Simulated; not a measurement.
# CdBr₂: Seebeck coefficient against doping

CdBr₂ (space group R3̄m, No. 166), a = 3.917 Å and c = 18.284 Å. The bands were computed in Quantum ESPRESSO with LDA on 12 × 12 × 12 k-points. The Boltzmann equation is solved for rigid bands with a constant relaxation time τ.

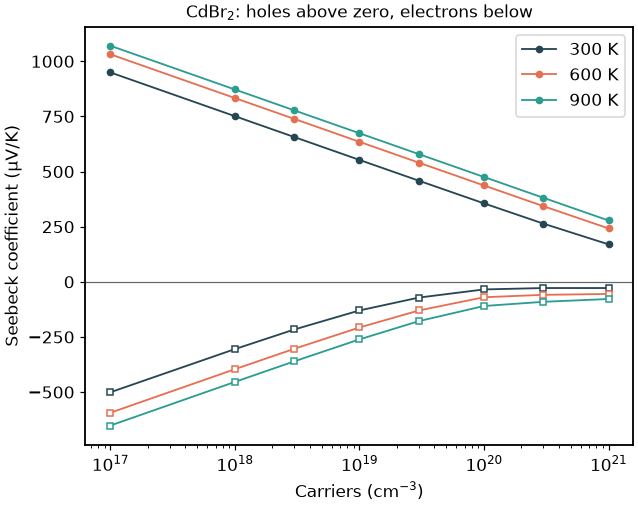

At 300 K and 10²⁰ carriers per cm³, S is 356 µV/K for holes and −35 µV/K for electrons. The density-of-states masses at 300 K, all valleys counted, are 8.0 m_e for holes and 0.23 m_e for electrons; the heavier side has the larger |S|. Between 10¹⁸ and 10¹⁹ cm⁻³ |S| of holes falls by 198 µV/K, close to (k_B/e) ln 10 = 198 µV/K, the step per tenfold doping when carriers are few enough for Boltzmann statistics. At every doping shown |S| is larger at 900 K than at 300 K. Spin–orbit coupling is left out; it would split the bands at the edges, which can change the curves for holes most.

Measured cost of this study's runs, whether or not they are used above (Quantum ESPRESSO's pw.x, LDA, CdBr2, 3 atoms, cutoff 40 Ry), all on 4 MPI ranks of Intel Xeon Platinum 8488C (Sapphire Rapids), shared host:

| run | k-mesh | dense mesh | runs | wall time |
| --- | --- | --- | --- | --- |
| SCF | 6×6×6 | – | 2 | 12 to 13 s each |
| cell relaxation | 6×6×6 | – | 1 | 2.5 min |
| states at fixed density | 12×12×12 | 12×12×12 | 1 | 51 s |
| bands at fixed density | – | – | 4 | 11 to 56 s each |

Each time is that of one step. Some steps read the files of earlier runs, which need not all be listed here.

[This study's Quantum ESPRESSO runs used version 7.5.]
